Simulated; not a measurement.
**NbPO5 (P4/nmm):V_O (site 2), thermodynamic levels from a 56-atom cell**

Wanted: the transition levels of a vacancy in NbPO5 (P4/nmm), from a cell of 56 host atoms with 1 O taken out.

Calculated with an electronic-structure code; place-levels on PBEsol runs: charge-transition levels and formation energies with image-charge correction and potential alignment at the atomic sites.

### 1. Set-up

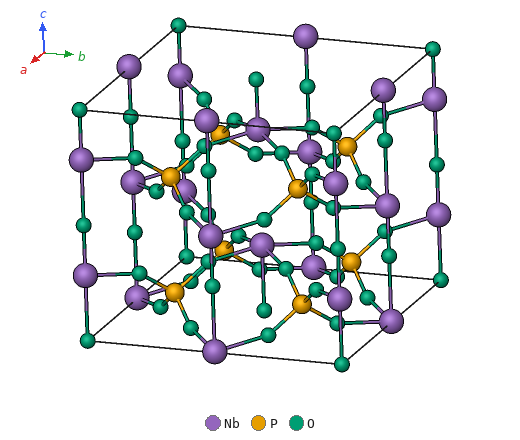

Start, viewed slightly off an axis; niobium purple, phosphorus orange, oxygen teal. Some periodic images of atoms are drawn too.

The cell holds 55 atoms: 8 Nb, 8 P and 39 O. Cell: a = 9.119 Å, b = 9.119 Å, c = 8.146 Å, α = 90.0°, β = 90.0°, γ = 90.0°. It derives from NbPO5 (space group P4/nmm). Nearest the centre at fractional (0.250, 0.250, 0.606): Nb3 at 1.77 Å, Nb31 at 2.30 Å, O19 at 2.82 Å, O9 at 2.82 Å, O17 at 2.82 Å, O11 at 2.82 Å, O46 at 2.84 Å, O37 at 2.84 Å.

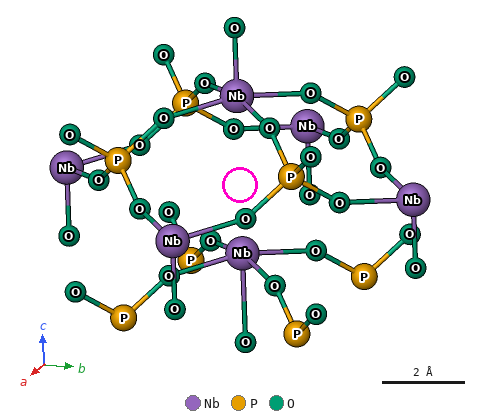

The atoms within 5 Å of the centre. A ring marks the centre wherever it is empty.

As a file:

```xyz
55
Lattice="6.4483 6.4483 0.0000 -6.4483 6.4483 0.0000 0.0000 0.0000 8.1461" Properties=species:S:1:pos:R:3 pbc="T T T"
Nb   -3.2242    6.4483    0.9018
Nb    3.2242    6.4483    0.9018
Nb    0.0000    3.2242    3.1712
Nb    0.0000    9.6725    3.1712
P     0.0000    0.0000    2.0365
P     0.0000    6.4483    2.0365
P    -3.2242    3.2242    2.0365
P     3.2242    3.2242    2.0365
O     0.0000    5.1904    2.9175
O     0.0000   11.6387    2.9175
O     0.0000    1.2580    2.9175
O     0.0000    7.7063    2.9175
O     0.0000    3.2242    0.8671
O     0.0000    9.6725    0.8671
O    -3.2242    6.4483    3.2059
O     3.2242    6.4483    3.2059
O    -1.9662    3.2242    2.9175
O    -1.9662    9.6725    2.9175
O     1.9662    3.2242    2.9175
O     1.9662    9.6725    2.9175
O    -5.1904    6.4483    1.1555
O     1.2580    6.4483    1.1555
O    -3.2242    8.4145    1.1555
O     3.2242    8.4145    1.1555
O    -3.2242    4.4821    1.1555
O     3.2242    4.4821    1.1555
O    -1.2580    6.4483    1.1555
O     5.1904    6.4483    1.1555
Nb   -3.2242    6.4483    4.9749
Nb    3.2242    6.4483    4.9749
Nb    0.0000    3.2242    7.2443
Nb    0.0000    9.6725    7.2443
P     0.0000    0.0000    6.1096
P     0.0000    6.4483    6.1096
P    -3.2242    3.2242    6.1096
P     3.2242    3.2242    6.1096
O     0.0000    5.1904    6.9906
O     0.0000   11.6387    6.9906
O     0.0000    1.2580    6.9906
O     0.0000    7.7063    6.9906
O     0.0000    9.6725    4.9402
O    -3.2242    6.4483    7.2789
O     3.2242    6.4483    7.2789
O    -1.9662    3.2242    6.9906
O    -1.9662    9.6725    6.9906
O     1.9662    3.2242    6.9906
O     1.9662    9.6725    6.9906
O    -5.1904    6.4483    5.2285
O     1.2580    6.4483    5.2285
O    -3.2242    8.4145    5.2285
O     3.2242    8.4145    5.2285
O    -3.2242    4.4821    5.2285
O     3.2242    4.4821    5.2285
O    -1.2580    6.4483    5.2285
O     5.1904    6.4483    5.2285
```

Known beforehand: the electronic dielectric constant, (4.22, 4.22, 4.06), and the static one, (14.19, 14.19, 7.81), computed on the host (DFPT, PBEsol).

The cell's shortest repeat is 8.1 Å.

### 2. What was run first

Levels follow from differences of total energies between charge states, each relaxed by itself.

Each atom starts 0.03 Å or so off its site in a random direction: a symmetric start keeps its symmetry, and would miss off-centre moves and Jahn–Teller distortions. Forces are taken at one point at (¼, ¼, ¼). The cell holds 1 electron more than the neutral one, with a uniform background that keeps it neutral on the whole. The electron count is odd, so at least one spin is unpaired; this run locks the moment at 1 μB.

One of the inputs; charge, spin and start change from state to state.

The input, qm1_M1.relax/input.yaml:

```yaml
crystal:
  lattice:
    - [6.44834436, 6.44834436, 0.0]
    - [-6.44834436, 6.44834436, 0.0]
    - [0.0, 0.0, 4.07303905]
  atoms:
    - { symbol: Nb, position: [0.25, 0.75, 0.22141392] }
    - { symbol: Nb, position: [0.75, 0.25, 0.22141392] }
    - { symbol: Nb, position: [0.25, 0.25, 0.77858608] }
    - { symbol: Nb, position: [0.75, 0.75, 0.77858608] }
    - { symbol: P, position: [0.0, 0.0, 0.5] }
    - { symbol: P, position: [0.5, 0.5, 0.5] }
    - { symbol: P, position: [0.0, 0.5, 0.5] }
    - { symbol: P, position: [0.5, 0.0, 0.5] }
    - { symbol: O, position: [0.40245816, 0.40245816, 0.71630465] }
    - { symbol: O, position: [0.90245816, 0.90245816, 0.71630465] }
    - { symbol: O, position: [0.09754184, 0.09754184, 0.71630465] }
    - { symbol: O, position: [0.59754184, 0.59754184, 0.71630465] }
    - { symbol: O, position: [0.25, 0.25, 0.2128988] }
    - { symbol: O, position: [0.75, 0.75, 0.2128988] }
    - { symbol: O, position: [0.25, 0.75, 0.7871012] }
    - { symbol: O, position: [0.75, 0.25, 0.7871012] }
    - { symbol: O, position: [0.09754184, 0.40245816, 0.71630465] }
    - { symbol: O, position: [0.59754184, 0.90245816, 0.71630465] }
    - { symbol: O, position: [0.40245816, 0.09754184, 0.71630465] }
    - { symbol: O, position: [0.90245816, 0.59754184, 0.71630465] }
    - { symbol: O, position: [0.09754184, 0.90245816, 0.28369535] }
    - { symbol: O, position: [0.59754184, 0.40245816, 0.28369535] }
    - { symbol: O, position: [0.40245816, 0.90245816, 0.28369535] }
    - { symbol: O, position: [0.90245816, 0.40245816, 0.28369535] }
    - { symbol: O, position: [0.09754184, 0.59754184, 0.28369535] }
    - { symbol: O, position: [0.59754184, 0.09754184, 0.28369535] }
    - { symbol: O, position: [0.40245816, 0.59754184, 0.28369535] }
    - { symbol: O, position: [0.90245816, 0.09754184, 0.28369535] }
  supercell: [1, 1, 2]
  defects: [{ vacancy: 40 }]
total_charge: -1
basis:
  ecutwfc: 420
  xc_grid: 2
hamiltonian:
  xc: pbesol
kpoints:
  mp_grid: { grid: [1, 1, 1], shift: [0.25, 0.25, 0.25] }
magnetization:
  spin_polarized: true
  initial_magnetization: 1
  spin_locking: { lock_magnetization: hard }
scf:
  occupations: { method: fixed }
  max_iter: 80
output:
  forces: true
  charged_corrections: { epsilon: [4.22, 4.22, 4.06], static_epsilon: [14.19, 14.19, 7.81] }
relax:
  f_tol: 0.02
  max_steps: 80
  random_displacement: { amplitude: 0.03, seed: 8711 }
checkpoint:
  write: "../qm1_M1.relax.run"
  compress: false
  write_wavefunctions: true
  write_every: 100000
```

Command:

```sh
$ dft run input.yaml --threads 2 --pin off --max-ram 3768MiB --backend cpu --events-out ev --progress --plain --runs-dir out
```

The run of this state that the levels use, under PBEsol:

The input, qm1_M1.point/input.yaml:

```yaml
crystal:
  checkpoint: "../qm1_M1.relax.run"
  host: checkpoint
total_charge: -1
basis:
  ecutwfc: 420
  xc_grid: 2
hamiltonian:
  xc: pbesol
kpoints:
  mp_grid: { grid: [1, 1, 1], shift: [0.25, 0.25, 0.25] }
magnetization:
  spin_polarized: true
  initial_magnetization: 1
  spin_locking: { lock_magnetization: hard }
scf:
  occupations: { method: fixed }
  max_iter: 80
output:
  forces: true
  eigenvalues: true
  charged_corrections:
    epsilon: [4.22, 4.22, 4.06]
    static_epsilon: [14.19, 14.19, 7.81]
    defect_position: [0.25, 0.25, 0.599823]
  eigenstates: { localisation: true }
  populations: true
  efg: {}
  band_densities: [{ bands: [v1, v1] }, { bands: [c1, c1] }]
  write_density: true
  write_potential: true
  volumetric_format: npy
  elf: true
checkpoint:
  read: "../qm1_M1.relax.run"
  write: "../qm1_M1.point.run"
  compress: false
  write_wavefunctions: false
  write_every: 100000
```

Relaxations under PBEsol at one point at (¼, ¼, ¼); times on 2 threads of Arm Neoverse V2, shared host:

| charge | moment (μB) | occupations | outcome | steps | largest displacement against the far atoms (Å) | time |
| --- | --- | --- | --- | --- | --- | --- |
| −1 | 1 | fixed | converged | 21 | 0.40 | 17 min |
| 0 | 0 | fixed | converged | 9 | 0.13 | 2.1 min |
| +1 | 1 | fixed | converged | 17 | 0.40 | 11 min |
| +2 | 0 | fixed | converged | 10 | 0.43 | 2.4 min |

Single points under PBEsol at one point at (¼, ¼, ¼); times on 2 threads of Arm Neoverse V2, shared host:

| charge | moment (μB) | occupations | outcome | time |
| --- | --- | --- | --- | --- |
| −1 | 1 | fixed | converged | 47 s |
| 0 | 0 | fixed | converged | 16 s |
| +1 | 1 | fixed | converged | 41 s |
| +2 | 0 | fixed | converged | 16 s |

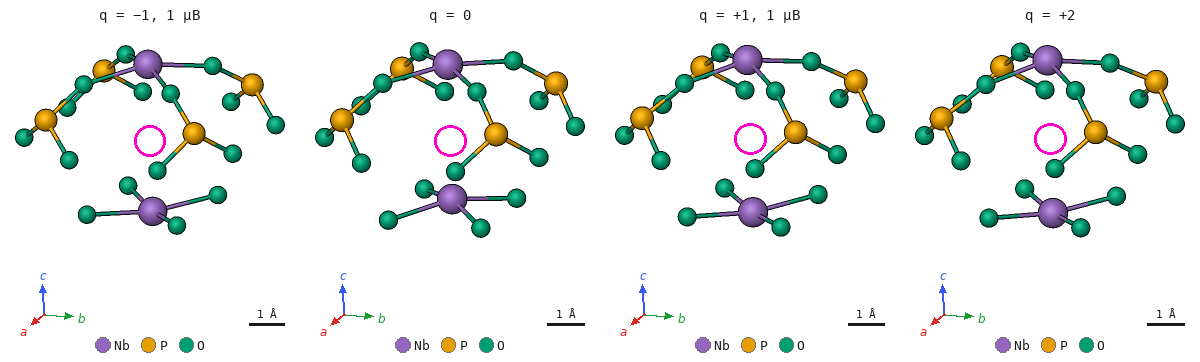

The structures near the centre after relaxation with PBEsol, by charge. A ring marks the centre wherever it is empty.

Distances (Å) from the ideal centre to the nearest atoms after relaxation with PBEsol:

| charge | moment (μB) | 1. | 2. | 3. | 4. | 5. | 6. |
| --- | --- | --- | --- | --- | --- | --- | --- |
| −1 | 1 | Nb 2.15 | Nb 2.32 | O 2.79 | O 2.80 | O 2.80 | O 2.81 |
| 0 | 0 | Nb 1.70 | Nb 2.23 | O 2.76 | O 2.78 | O 2.78 | O 2.78 |
| +1 | 1 | Nb 2.15 | Nb 2.33 | O 2.74 | O 2.75 | O 2.75 | O 2.75 |
| +2 | 0 | Nb 2.18 | Nb 2.30 | O 2.68 | O 2.68 | O 2.74 | O 2.75 |

### 3. place-levels, PBEsol

A charged cell interacts with its images and the background, and its potential has another zero than the host's. place-levels removes the first by a point-charge model, screened by the static dielectric constant since the ions have relaxed around the charge, and the second by comparing potentials at atoms far from the defect.

The host is a run of the defect-free crystal in the same cutoffs, grids and k-points, so that basis and sampling errors cancel in part in the differences. The host is run in a cell of 28 atoms on a matching mesh. Its band edges are searched through the zone by a band path, so the gap is smaller than, or equal to, that on the mesh. Chemical potentials are energies per atom of O (O2 molecule), run with the same functional and cutoff.

The input, levels.point.yaml:

```yaml
host:
  run: host.point.run
states: [qm1_M1.point.run, q0.point.run, qp1_M1.point.run, qp2.point.run]
geometry_from:
  qm1_M1.point.run: qm1_M1.relax.run
  q0.point.run: q0.relax.run
  qp1_M1.point.run: qp1_M1.relax.run
  qp2.point.run: qp2.relax.run
  host.point.run: host.relax.run
chemical_potentials:
  O:
    energy: -558.282649
    dataset: "<sha256 of the dataset>"
```

Command:

```sh
$ dft place-levels levels.point.yaml -- --threads 2 --pin off --max-ram 3768MiB
```

Numbers of over 12 decimals in the logs are rounded to 6 here.

The log of the run:

```text
[... repeated set-up lines and file paths are left out, and long positions are rounded to six places ...]
(+2/+1) 1.786 eV above the valence edge, 1.495 eV under the conduction edge
(+1/0) 3.382 eV above the valence edge, in the conduction band; not on the lower envelope
(0/-1) 2.648 eV above the valence edge, 0.633 eV under the conduction edge; not on the lower envelope
(+1/-1) 3.015 eV above the valence edge, 0.266 eV under the conduction edge: charges between them are lowest nowhere
formation energy of charge +2: +1.520 eV with the Fermi level at the valence edge
formation energy of charge +1: +3.305 eV with the Fermi level at the valence edge
formation energy of charge 0: +6.687 eV with the Fermi level at the valence edge
formation energy of charge -1: +9.335 eV with the Fermi level at the valence edge
  edges by pbesol, gap 3.281 eV; the host is sampled to repeats of 12.23 Å
  the defect's cells are sampled to repeats of 12.23 Å, like sampling
  charge +2: -63808.8321 eV with its correction of +0.810 eV, at epsilon [14.19, 14.19, 7.81], aligned at sites: +0.0097 eV, mean over 33 atomic sites at or beyond 4.07 Å from the host's site at [0.2500, 0.2500, 0.6065] by the defect at [0.2500, 0.2500, [...]
  charge +1: -63801.4504 eV with its correction of +0.236 eV, at epsilon [14.19, 14.19, 7.81], aligned at sites: +0.0382 eV, mean over 33 atomic sites at or beyond 4.07 Å from the host's site at [0.2500, 0.2500, 0.6065] by the defect at [0.2500, 0.2500, [...]
  charge 0: +0.000 eV for its dipole among its images, +0.003 omitted
  charge -1: -63784.2286 eV with its correction of +0.122 eV, at epsilon [14.19, 14.19, 7.81], aligned at sites: +0.0752 eV, mean over 33 atomic sites at or beyond 4.07 Å from the host's site at [0.2500, 0.2500, 0.6065] by the defect at [0.2500, 0.2500, [...]
  of states[3] (qp2.point.run): how wide its charge is, is not read beside other atoms or cores, and a band state would take no correction. [...]
  of states[2] (qp1_M1.point.run): how wide its charge is, is not read beside other atoms or cores, and a band state would take no correction. [...]
  of states[1] (q0.point.run): its alignment with the host at atomic sites is doubtful: the mean over the far sites moves by +0.0717 eV from their farther parts to their nearer, more than 0.05 eV. [...]
  of states[0] (qm1_M1.point.run): how wide its charge is, is not read beside other atoms or cores, and a band state would take no correction. [...]
```

Run time: 0.2 s. Hardware: 2 threads of Arm Neoverse V2, shared host.

Levels between the charges placed, in eV above the valence top:

|  | gap (eV) | (+2/+1) | (+1/0) | (0/−1) |
| --- | --- | --- | --- | --- |
| PBEsol | 3.28 | 1.79 | 3.38 | 2.65 |

Corrections by state:

| charge | moment (μB) | image terms and alignment (eV) | band filling (eV) | ε used | over the lowest of its charge, as the program ranks them, band filling apart (eV) |
| --- | --- | --- | --- | --- | --- |
| +2 | 0.0 | 0.810 | - | principal values (7.81, 14.19, 14.19) | 0.000 |
| +1 | 1.0 | 0.236 | - | principal values (7.81, 14.19, 14.19) | 0.000 |
| 0 | 0.0 | 0.000 | - | - | 0.000 |
| −1 | 1.0 | 0.122 | - | principal values (7.81, 14.19, 14.19) | 0.000 |

From the program's caveats on the states, each cut to its opening words:

- charge +2, +1 (1 μB), −1 (1 μB): how wide its charge is, is not read beside other atoms or cores, and a band state would take no correction
- charge +2: its alignment with the host at atomic sites is doubtful: the mean over the far sites moves by -0.0737 eV from their farther parts to their nearer, more than [...]
- charge +2: the far atoms show a dipole or second moment of the defect's charge, for which the correction takes or leaves out 0.389 eV: further moments aren't read, and [...]
- charge +2: its displacements don't fall off away from the defect: farther atoms stand 0.025 Å off the host's places
- charge +1 (1 μB): its alignment with the host at atomic sites is doubtful: the mean over the far sites moves by -0.1111 eV from their farther parts to their nearer, more than [...]
- charge +1 (1 μB): the far atoms show a dipole or second moment of the defect's charge, for which the correction takes or leaves out 0.154 eV: further moments aren't read, and [...]
- charge 0: its alignment with the host at atomic sites is doubtful: the mean over the far sites moves by +0.0717 eV from their farther parts to their nearer, more than [...]
- charge −1 (1 μB): its alignment with the host at atomic sites is doubtful: the mean over the far sites moves by -0.1578 eV from their farther parts to their nearer, more than [...]
- charge −1 (1 μB): 2 of its atoms bear a moment where their sites in the host bear none, a quarter or more of an element's: the host was run without spin, so run it with spin
- charge −1 (1 μB): flagged: stability check not made

Chemical potentials of the elements' reference phases, run alike. Formation energy by charge state (elemental references; gap 3.28 eV):

| charge | at valence top (eV) | at conduction bottom (eV) | correction included (eV) |
| --- | --- | --- | --- |
| +2 | 1.52 | 8.08 | 0.81 |
| +1 | 3.31 | 6.59 | 0.24 |
| 0 | 6.69 | 6.69 | 0.00 |
| −1 | 9.33 | 6.05 | 0.12 |

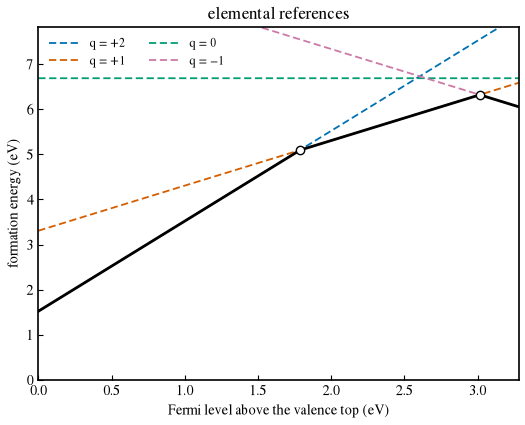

Formation energy against Fermi level; the thick line follows the lowest charge state and circles mark the transition levels.

The charge transition levels (eV, zero at the valence-band top of the host):

|  | conduction bottom | valence top |
| --- | --- | --- |
| V_O2 | 3.28 | 0.00 |

|  | level | energy (eV) |
| --- | --- | --- |
| V_O2 | (+2/+1) | 1.79 |
| V_O2 | (+1/−1) | 3.01 |

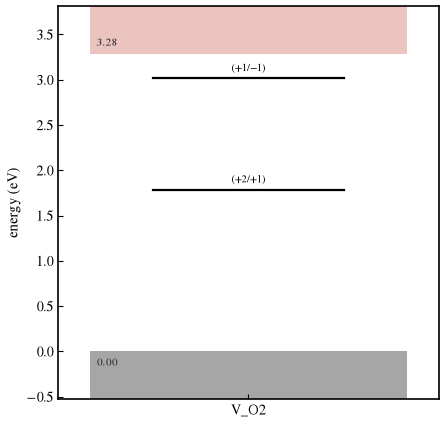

Charge transition levels. Shaded: valence and conduction bands.

### 4. What a wrong or other choice does

A choice is tested by changing it alone.

levels.try0.yaml is levels.point.yaml with these lines changed:

```diff
+epsilon: 5.54
+static_epsilon: 15.47
```

Command:

```sh
$ dft place-levels levels.try0.yaml -- --threads 2 --pin off --max-ram 3768MiB
```

The log of the run:

```text
(+2/+1) 2.149 eV above the valence edge, 1.132 eV under the conduction edge
(+1/0) 3.588 eV above the valence edge, in the conduction band; not on the lower envelope
[...]
formation energy of charge +2: +0.950 eV with the Fermi level at the valence edge
formation energy of charge +1: +3.099 eV with the Fermi level at the valence edge
formation energy of charge 0: +6.687 eV with the Fermi level at the valence edge
formation energy of charge -1: +9.324 eV with the Fermi level at the valence edge
  edges by pbesol, gap 3.281 eV; the host is sampled to repeats of 12.23 Å
[... the lines on each state left out ...]
```

Elapsed: 0.2 s, on 2 threads of Arm Neoverse V2, shared host.

The change: single dielectric constants in place of the tensors, a third over their means.

Levels in eV above the valence top; the changed ones are not the defect's:

|  | gap (eV) | (+2/+1) | (+1/0) | (0/−1) |
| --- | --- | --- | --- | --- |
| changed | 3.28 | 2.15 | 3.59 | 2.64 |
| as set up | 3.28 | 1.79 | 3.38 | 2.65 |

The largest shift is 0.36 eV.

### 5. Results

```yaml
gap_of_the_host: 3.28 eV (PBEsol)
level_plus_2_plus_1: 1.79 eV above the valence top
level_plus_1_over_0: 3.38 eV above the valence top, past the conduction bottom, not a change between lowest states
level_0_minus_1: 2.65 eV above the valence top, not a change between lowest states
level_plus_1_minus_1: 3.01 eV above the valence top
lowest_of_the_charges_placed_just_above_the_valence_top_0p02_ev: +2
lowest_of_the_charges_placed_just_below_the_conduction_bottom_0p02_ev: −1
lowest_formation_energy_at_mid_gap_of_the_charges_run_elemental_references: 4.80 eV
```

**Reading.** Of the charges placed (−1, 0, +1 and +2), the lowest changes at 1.79 eV (+2/+1) and 3.01 eV (+1/−1) above the valence top, in a gap of 3.28 eV. (+1/−1) passes over charge 0, which lies 0.37 eV above the two there; a lower structure or spin state of it, if missed, would change that. Charges above +2 and below −1 were not placed, so these runs say nothing of levels that involve them. States placed: +2 at 0 μB; +1 at 1 μB; 0 at 0 μB; −1 at 1 μB. Other spin states or structures, where not listed, weren't placed. Charge 0 ran without spin polarisation alone, with filled and empty levels under 1 eV apart; a triplet, if lower, would move its levels. The program doubts the alignment of potentials for at least one state, a sign that the cell is small. Keep in mind: one k-point off the zone centre stands for the whole zone; the images are only 8.1 Å apart; PBEsol makes the gap too small and tends to spread out bound carriers; where a gas molecule sets a chemical potential or the host's formation energy, its binding is uncorrected.

[Logs are printed without paths, hosts, clocks, repeated set-up lines and the standing remarks that a program may print on its own settings, such as how far it seeks lower states.]

[Hosts, paths, dates, database ids (printed as entryN), source tags and the programs' standing remarks are cut or masked in the printed files.]

[Where a table of states has a column of steps, it counts the stored structures, which are thinned; the runs took as many ionic steps or more.]

[A defect's name tells the site on which it was built; relaxed atoms can leave that site.]

[For some hosts the program warned that the k-mesh of the response run may be too coarse for force constants and the static dielectric constant; such warnings are not shown here.]
